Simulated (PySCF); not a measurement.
# GaBr (SMILES [Ga][Br]) at 6 levels

Wanted: a comparison of 6 runs (B3LYP/6-31G*, B2PLYP/aug-cc-pVTZ, BLYP/aug-cc-pVTZ, CAM-B3LYP/aug-cc-pVTZ, TPSS/aug-cc-pVTZ, CCSD(T)/aug-cc-pVTZ) of GaBr. The job is set up through a Python script.

The results are computed with PySCF 2.14.0.

2 further runs of the same task are left out: 2 set aside as unsound or not needed. Runs told in other sessions of the task aren't counted.

## 1. The system as given

The species is GaBr (2 atoms), meant as a singlet with charge 0. As SMILES, `[Ga][Br]`. The Ga1–Br2 distance was set to 2.762 Å, away from the relaxed value.

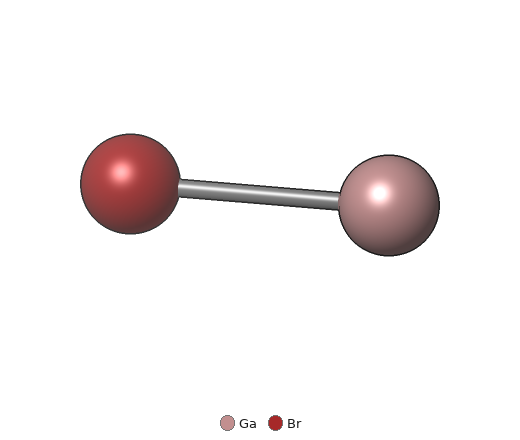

The structure, seen from a chosen angle (gallium pink, bromine red).

## 2. A single-point energy at B3LYP/6-31G(d) (spherical functions) (run 1)

run.py reads:

```python
from pyscf import gto, dft

molecule = gto.Mole()
molecule.atom = '''
Ga     0.000000     0.000000    -0.680774
Br     0.000000     0.000000     4.539028
'''
molecule.max_memory = 1860
molecule.basis = '6-31g*'
molecule.verbose = 4
molecule.unit = 'bohr'
molecule.build()

myscf = dft.RKS(molecule, xc='b3lyp')
myscf.conv_tol = 1e-10
myscf.grids.level = 5
myscf.kernel()
if not myscf.converged:
    myscf = myscf.newton().run(myscf.mo_coeff, myscf.mo_occ)

e_final = myscf.e_tot
print('E = %.10f Eh' % e_final)
```

Started as:

```sh
$ OMP_NUM_THREADS=1 python run.py
```

What it wrote:

```text
<dir> SyntaxWarning: invalid escape sequence '\W'
  S = {(paw_set(r)[0], bool(re.search(r"spin_orbit\W+true|paw_fr", str((r.get("files") or {}).get("input") or "")) or re.search("(?i)spin.orbit\W+(value\W+)?(true|yes)|value\W+spin-orbit", json.dumps(r.get("inputs"), default=str)))) for r in records}

PySCF version 2.14.0

[INPUT] num. atoms = 2
[INPUT] num. electrons = 66
[INPUT] charge = 0
[INPUT] spin (= nelec alpha-beta = 2S) = 0
[INPUT] symmetry False subgroup None
[INPUT] Mole.unit = bohr
[INPUT] Symbol           X                Y                Z      unit          X                Y                Z       unit  Magmom
[INPUT]  1 Ga     0.000000000000   0.000000000000  -0.360250086587 AA    0.000000000000   0.000000000000  -0.680774000000 Bohr   0.0
[INPUT]  2 Br     0.000000000000   0.000000000000   2.401950177328 AA    0.000000000000   0.000000000000   4.539028000000 Bohr   0.0

nuclear repulsion = 207.862290561979
number of shells = 24
number of NR pGTOs = 190
number of NR cGTOs = 64
basis = 6-31g*
ecp = {}

******** <class 'pyscf.dft.rks.RKS'> ********
method = RKS
initial guess = minao
damping factor = 0
level_shift factor = 0
DIIS = <class 'pyscf.scf.diis.CDIIS'>
diis_start_cycle = 1
diis_space = 8
diis_damp = 0
SCF conv_tol = 1e-10
SCF conv_tol_grad = None
SCF max_cycles = 50
direct_scf = True
direct_scf_tol = 1e-13
XC library pyscf.dft.libxc version 7.0.0
    S. Lehtola, C. Steigemann, M. J.T. Oliveira, and M. A.L. Marques.,  SoftwareX 7, 1–5 (2018)
XC functionals = b3lyp
    P. J. Stephens, F. J. Devlin, C. F. Chabalowski, and M. J. Frisch.,  J. Phys. Chem. 98, 11623 (1994)
radial grids:
    Treutler-Ahlrichs [JCP 102, 346 (1995); DOI:10.1063/1.469408] (M4) radial grids

becke partition: Becke, JCP 88, 2547 (1988); DOI:10.1063/1.454033
pruning grids: <function nwchem_prune>
grids dens level: 5
symmetrized grids: False
atomic radii adjust function: <function treutler_atomic_radii_adjust>
small_rho_cutoff = 0
Set gradient conv threshold to 1e-05
Initial guess from minao.
tot grids = 90016
init E= -4496.86708033661
  HOMO = -0.283506880212486  LUMO = -0.074051657215156  gap/eV = 5.69957
cycle= 1 E= -4498.48911484526  delta_E= -1.62  |g|= 0.503  |ddm|= 0.999
  HOMO = -0.177290235701492  LUMO = -0.121182690964413  gap/eV = 1.52676
cycle= 2 E= -4497.31320475188  delta_E= 1.18  |g|= 1.88  |ddm|= 2.74
  HOMO = -0.263689650021592  LUMO = -0.0925605876659478  gap/eV = 4.65666
cycle= 3 E= -4498.55328404467  delta_E= -1.24  |g|= 0.272  |ddm|= 2.23
  HOMO = -0.237117966615483  LUMO = -0.101288184195229  gap/eV = 3.69612
cycle= 4 E= -4498.55601384559  delta_E= -0.00273  |g|= 0.114  |ddm|= 0.315
  HOMO = -0.253602799330015  LUMO = -0.098927072359615  gap/eV = 4.20894
cycle= 5 E= -4498.56092924776  delta_E= -0.00492  |g|= 0.018  |ddm|= 0.154
  HOMO = -0.256543040584604  LUMO = -0.0965019574675302  gap/eV = 4.35494
cycle= 6 E= -4498.56110888881  delta_E= -0.00018  |g|= 0.00267  |ddm|= 0.0351
  HOMO = -0.256756008988607  LUMO = -0.0960052213439532  gap/eV = 4.37425
cycle= 7 E= -4498.56111129298  delta_E= -2.4e-06  |g|= 0.000304  |ddm|= 0.0048
  HOMO = -0.256761406726292  LUMO = -0.096064567309757  gap/eV = 4.37278
cycle= 8 E= -4498.5611113143  delta_E= -2.13e-08  |g|= 8.07e-05  |ddm|= 0.000587
  HOMO = -0.256754281098104  LUMO = -0.0960727366313852  gap/eV = 4.37237
cycle= 9 E= -4498.56111131706  delta_E= -2.76e-09  |g|= 2.65e-05  |ddm|= 0.000129
  HOMO = -0.256746829712315  LUMO = -0.0960722391199212  gap/eV = 4.37218
cycle= 10 E= -4498.56111131734  delta_E= -2.84e-10  |g|= 3.05e-06  |ddm|= 5.66e-05
  HOMO = -0.256747241575632  LUMO = -0.0960723782789485  gap/eV = 4.37219
cycle= 11 E= -4498.56111131734  delta_E=    0  |g|= 5.16e-07  |ddm|= 6.05e-06
  HOMO = -0.256747462864145  LUMO = -0.0960723090730895  gap/eV = 4.37219
Extra cycle  E= -4498.56111131734  delta_E= -2.73e-12  |g|= 6.47e-07  |ddm|= 2.37e-06
converged SCF energy = -4498.56111131734
E = -4498.5611113173 Eh
```

Wall time 14 s (1 thread of Arm Neoverse V1, shared host); peak memory 0.31 GiB.

## 3. A single-point energy at B2PLYP/aug-cc-pVTZ (run 2)

calc.py reads:

```python
from pyscf import gto, dft, mp

system = gto.M(
    atom='''
Ga     0.000000     0.000000    -0.360250
Br     0.000000     0.000000     2.401950
''',
    verbose=4,
    basis='aug-cc-pvtz',
    charge=0,
    spin=0,
    max_memory=1860,
)

myscf = dft.RKS(system)
myscf.xc = '0.53*HF + 0.47*B88, 0.73*LYP'
myscf.conv_tol = 1e-10
myscf.grids.level = 5
myscf.kernel()
if not myscf.converged:
    myscf = myscf.newton().run(myscf.mo_coeff, myscf.mo_occ)

pt = mp.MP2(myscf, frozen=18).run()
energy = myscf.e_tot + 0.27 * pt.e_corr
print('PT2 part  %.8f' % (0.27 * pt.e_corr))
print('Final energy', energy)
```

Started as:

```sh
$ OMP_NUM_THREADS=1 python calc.py
```

What it wrote:

```text
<dir> SyntaxWarning: invalid escape sequence '\W'
  S = {(paw_set(r)[0], bool(re.search(r"spin_orbit\W+true|paw_fr", str((r.get("files") or {}).get("input") or "")) or re.search("(?i)spin.orbit\W+(value\W+)?(true|yes)|value\W+spin-orbit", json.dumps(r.get("inputs"), default=str)))) for r in records}

PySCF version 2.14.0

[INPUT] num. atoms = 2
[INPUT] num. electrons = 66
[INPUT] charge = 0
[INPUT] spin (= nelec alpha-beta = 2S) = 0
[INPUT] symmetry False subgroup None
[INPUT] Mole.unit = angstrom
[INPUT] Symbol           X                Y                Z      unit          X                Y                Z       unit  Magmom
[INPUT]  1 Ga     0.000000000000   0.000000000000  -0.360250000000 AA    0.000000000000   0.000000000000  -0.680773836375 Bohr   0.0
[INPUT]  2 Br     0.000000000000   0.000000000000   2.401950000000 AA    0.000000000000   0.000000000000   4.539027664899 Bohr   0.0

nuclear repulsion = 207.8623104222
number of shells = 28
number of NR pGTOs = 254
number of NR cGTOs = 118
basis = aug-cc-pvtz
ecp = {}

******** <class 'pyscf.dft.rks.RKS'> ********
method = RKS
initial guess = minao
damping factor = 0
level_shift factor = 0
DIIS = <class 'pyscf.scf.diis.CDIIS'>
diis_start_cycle = 1
diis_space = 8
diis_damp = 0
SCF conv_tol = 1e-10
SCF conv_tol_grad = None
SCF max_cycles = 50
direct_scf = True
direct_scf_tol = 1e-13
XC library pyscf.dft.libxc version 7.0.0
    S. Lehtola, C. Steigemann, M. J.T. Oliveira, and M. A.L. Marques.,  SoftwareX 7, 1–5 (2018)
XC functionals = 0.53*HF + 0.47*B88, 0.73*LYP
    A. D. Becke.,  Phys. Rev. A 38, 3098 (1988)
    C. Lee, W. Yang, and R. G. Parr.,  Phys. Rev. B 37, 785 (1988)
    B. Miehlich, A. Savin, H. Stoll, and H. Preuss.,  Chem. Phys. Lett. 157, 200 (1989)
radial grids:
    Treutler-Ahlrichs [JCP 102, 346 (1995); DOI:10.1063/1.469408] (M4) radial grids

becke partition: Becke, JCP 88, 2547 (1988); DOI:10.1063/1.454033
pruning grids: <function nwchem_prune>
grids dens level: 5
symmetrized grids: False
atomic radii adjust function: <function treutler_atomic_radii_adjust>
small_rho_cutoff = 0
Set gradient conv threshold to 1e-05
[... 1 set-up line as earlier in the session ...]
tot grids = 90016
init E= -4496.51703112442
  HOMO = -0.288627278605248  LUMO = -0.0365073881539038  gap/eV = 6.86053
cycle= 1 E= -4498.19632446947  delta_E= -1.68  |g|= 0.343  |ddm|= 1.24
  HOMO = -0.22465885919562  LUMO = -0.089620739265436  gap/eV = 3.67457
cycle= 2 E= -4498.18970508857  delta_E= 0.00662  |g|= 0.429  |ddm|= 0.911
  HOMO = -0.298997616278486  LUMO = -0.0592163602844412  gap/eV = 6.52478
cycle= 3 E= -4498.24803753738  delta_E= -0.0583  |g|= 0.0477  |ddm|= 0.421
  HOMO = -0.300213756376155  LUMO = -0.0557323490190993  gap/eV = 6.65268
cycle= 4 E= -4498.24828980675  delta_E= -0.000252  |g|= 0.0106  |ddm|= 0.0473
  HOMO = -0.302346694227745  LUMO = -0.0541863043706825  gap/eV = 6.75279
cycle= 5 E= -4498.2483306184  delta_E= -4.08e-05  |g|= 0.00334  |ddm|= 0.0192
  HOMO = -0.30172002478336  LUMO = -0.0541105121878174  gap/eV = 6.73780
cycle= 6 E= -4498.2483354187  delta_E= -4.8e-06  |g|= 0.000583  |ddm|= 0.0054
  HOMO = -0.301702394426467  LUMO = -0.0541554046181531  gap/eV = 6.73610
cycle= 7 E= -4498.24833581843  delta_E= -4e-07  |g|= 0.000138  |ddm|= 0.00165
  HOMO = -0.301675068799384  LUMO = -0.0541642911818767  gap/eV = 6.73511
cycle= 8 E= -4498.2483358439  delta_E= -2.55e-08  |g|= 3.3e-05  |ddm|= 0.000425
  HOMO = -0.301673632109578  LUMO = -0.0541631363777002  gap/eV = 6.73510
cycle= 9 E= -4498.24833584483  delta_E= -9.3e-10  |g|= 1.18e-05  |ddm|= 7.86e-05
  HOMO = -0.301672500782902  LUMO = -0.0541608088366448  gap/eV = 6.73514
cycle= 10 E= -4498.24833584488  delta_E= -4.82e-11  |g|= 1.5e-06  |ddm|= 1.52e-05
  HOMO = -0.301672794615693  LUMO = -0.0541611092786542  gap/eV = 6.73514
Extra cycle  E= -4498.24833584489  delta_E= -6.37e-12  |g|= 9.91e-07  |ddm|= 2.7e-06
converged SCF energy = -4498.24833584489

******** <class 'pyscf.mp.mp2.RMP2'> ********
nocc = 15, nmo = 100
frozen orbitals 18
E(RMP2) = -4498.68191743657  E_corr = -0.433581591681882
E(SCS-RMP2) = -4498.65972849777  E_corr = -0.411392652879561
E_corr(same-spin) = -0.125659912083113
E_corr(oppo-spin) = -0.307921679598769
PT2 part  -0.11706703
Final energy -4498.365402874643
```

Wall time 23 s (1 thread of Arm Neoverse V1, shared host); peak memory 0.61 GiB.

Runs 3 to 5 aren't shown in full; the table further down has their settings and results.

## 4. A single-point energy at CCSD(T)/aug-cc-pVTZ (run 6)

input.py reads:

```python
from pyscf import gto, scf, cc

mol = gto.Mole()
mol.atom = [
    ('Ga', (0.000000, 0.000000, -0.360250)),
    ('Br', (0.000000, 0.000000, 2.401950)),
]
mol.max_memory = 1860
mol.verbose = 3
mol.basis = 'aug-cc-pvtz'
mol.charge = 0
mol.build()

hf = scf.RHF(mol)
hf.conv_tol = 1e-10
hf.kernel()
if not hf.converged:
    hf = hf.newton().run(hf.mo_coeff, hf.mo_occ)

mycc = cc.CCSD(hf, frozen=18)
mycc.kernel()
e_t = mycc.ccsd_t()
energy = mycc.e_tot + e_t
print('Final energy', energy)
```

Started as:

```sh
$ OMP_NUM_THREADS=1 python input.py
```

What it wrote:

```text
<dir> SyntaxWarning: invalid escape sequence '\W'
  S = {(paw_set(r)[0], bool(re.search(r"spin_orbit\W+true|paw_fr", str((r.get("files") or {}).get("input") or "")) or re.search("(?i)spin.orbit\W+(value\W+)?(true|yes)|value\W+spin-orbit", json.dumps(r.get("inputs"), default=str)))) for r in records}
converged SCF energy = -4495.81236907606
E(CCSD) = -4496.179118794092  E_corr = -0.366749718031227
CCSD(T) correction = -0.0182516938659621
Final energy -4496.197370487957
```

It took 2.6 min on 1 thread of Arm Neoverse V1, shared host; peak memory 0.91 GiB.

## 5. The series

```
run                               level  frozen core orbitals  integration grid   energy (Eh)  dipole moment (D) of the reference  HOMO energy (eV)  LUMO energy (eV)  wall time
  1  B3LYP/6-31G* (spherical functions)                     –                 5  -4498.561111                                5.03             -6.99             -2.61       14 s
  2                  B2PLYP/aug-cc-pVTZ                    18                 5  -4498.365403                                5.51             -8.21             -1.47       23 s
  3                    BLYP/aug-cc-pVTZ                     –                 5  -4499.254382                                4.83             -6.04             -3.01       26 s
  4               CAM-B3LYP/aug-cc-pVTZ                     –                 5  -4499.387843                                5.44             -8.58             -1.54       65 s
  5                    TPSS/aug-cc-pVTZ                     –                 5  -4499.041657                                4.84             -6.29             -3.00       29 s
  6                 CCSD(T)/aug-cc-pVTZ                    18                 –  -4496.197370                                5.71             -9.60             -0.03    2.6 min
```

## 6. What came out

```
                                           quantity           value
                                run 6: total energy  -4496.19737 Eh
        run 6: dipole moment (Hartree–Fock density)          5.71 D
         run 6: HOMO energy (Hartree–Fock orbitals)        -9.60 eV
         run 6: LUMO energy (Hartree–Fock orbitals)        -0.03 eV
       run 6: HOMO–LUMO gap (Hartree–Fock orbitals)         9.57 eV
run 6: correlation energy (18 core orbitals frozen)      -385.0 mEh
                              run 6: (T) correction      -18.25 mEh
                               run 6: T1 diagnostic           0.011
```

What this shows: Over runs 1, 2, 3, 4, 5 the dipole moment (its size) runs from 4.83 D (BLYP/aug-cc-pVTZ) to 5.51 D (B2PLYP/aug-cc-pVTZ). A double hybrid's value is that of its SCF part. Over runs 1, 2, 3, 4, 5 the HOMO–LUMO gap runs from 3.03 eV (BLYP/aug-cc-pVTZ) to 7.04 eV (CAM-B3LYP/aug-cc-pVTZ). Totals of different functionals can't be ranked against each other. All runs together took 5.2 min, the longest 2.6 min.
